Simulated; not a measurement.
**Si₄H₁₀O₄: single-point calculation**

- system: Si₄H₁₀O₄
- method: RKS B2PLYP (frozen core)/def2-TZVPP

The geometry comes from this level: PBE0-D4/def2-TZVP.

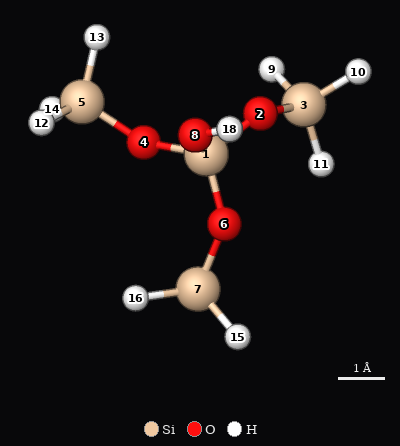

Figure 1. The structure (ball-and-stick view, seen at a tilt; atoms are numbered from 1 in the order of the input). Bond lengths as drawn: H–O 0.96 Å, H–Si 1.48 to 1.49 Å and O–Si 1.62 to 1.64 Å.

**Input file**
```yaml
crystal:
  periodic: [false, false, false]
  atoms:
    - {symbol: Si, position_ang: [0.073571, -0.137399, 0.335120]}
    - {symbol: O, position_ang: [0.464124, 1.068067, -0.670729]}
    - {symbol: Si, position_ang: [0.327791, 1.595705, -2.215961]}
    - {symbol: O, position_ang: [-1.513873, -0.169605, 0.634611]}
    - {symbol: Si, position_ang: [-2.659555, 0.368181, 1.679212]}
    - {symbol: O, position_ang: [0.492299, -1.535052, -0.363880]}
    - {symbol: Si, position_ang: [-0.073135, -3.035101, -0.704845]}
    - {symbol: O, position_ang: [0.823657, 0.085712, 1.759274]}
    - {symbol: H, position_ang: [-0.985900, 2.261101, -2.406433]}
    - {symbol: H, position_ang: [1.419172, 2.567877, -2.466016]}
    - {symbol: H, position_ang: [0.443107, 0.457895, -3.164349]}
    - {symbol: H, position_ang: [-2.583134, -0.386545, 2.954452]}
    - {symbol: H, position_ang: [-2.474791, 1.816926, 1.949036]}
    - {symbol: H, position_ang: [-3.981374, 0.144404, 1.045500]}
    - {symbol: H, position_ang: [1.087842, -3.888300, -1.055466]}
    - {symbol: H, position_ang: [-0.777725, -3.607411, 0.470893]}
    - {symbol: H, position_ang: [-1.010493, -2.975331, -1.855285]}
    - {symbol: H, position_ang: [1.741978, 0.355842, 1.749597]}
basis:
  gaussian: {orbitals: def2-TZVPP}
hamiltonian: {xc: {name: B2PLYP}}
```

Hardware: 4 CPU threads, shared host.

Launch command:
```bash
dft run in.yaml --threads 4 --pin off --events-out ev --progress --plain --max-ram 66560MiB --backend cuda --devices 0, --max-vram 37GiB
```

**Output**
```
Functional definition: B2PLYP
  name "B2PLYP"
  cite "Grimme, J. Chem. Phys. 124, 034108 (2006) doi:10.1063/1.2148954"
  cite "Becke, Phys. Rev. A 38, 3098 (1988) doi:10.1103/PhysRevA.38.3098"
  cite "Lee, Yang & Parr, Phys. Rev. B 37, 785 (1988) doi:10.1103/PhysRevB.37.785"
  parameter a = 0.53
  parameter c = 0.27
  exchange = (1 - a)*b88_x + a*exact_x
  correlation = (1 - c)*lyp_c + c*(mp2_os + mp2_ss)
2529 factors; integrals over basis functions are off by at most 1.1e-3 eV
mean field evaluation 1: about -39833.6951 eV, gradient 8.4e1 eV
mean field evaluation 2: about -39833.9768 eV, gradient 8.5e1 eV
mean field evaluation 4: about -39844.6459 eV, gradient 4.5e0 eV
mean field evaluation 8: about -39844.7203 eV, gradient 5.7e-1 eV
mean field evaluation 16: about -39844.7208 eV, gradient 8.4e-5 eV
mean field -39844.72080165 eV, -1464.2664817390 hartree, gradient 4.6e-6 eV, S^2 0.000000; 0 other end points of the search recorded, 0 dependent functions left out
24 core orbitals not correlated: weight in the atoms' cores, before any rotation towards them, 1.000 or more for the frozen orbitals, at most 0.000 for the correlated occupied ones
reference -39844.72105468 eV, -1464.2664910374 hartree; 25, 25 occupied and 383, 383 virtual orbitals, 2529 factors
second order -46.54792837 eV of doubles, -0.00000000 eV of singles
Total energy: -39857.28899534 eV, -1464.7283543378 hartree
```

**Key numbers**

```csv
quantity,value
outcome,converged
total energy,−39857.2890 eV
mean-field energy,−39844.7211 eV
SCF solution under orbital rotations,stable
wall time,6.5 s (CPU time 8 s)
peak memory,1.9 GiB
```

Hardware: one NVIDIA H100 GPU, with 4 threads of AMD EPYC 7R13. The machine and GPU were shared, and the program was a development build.
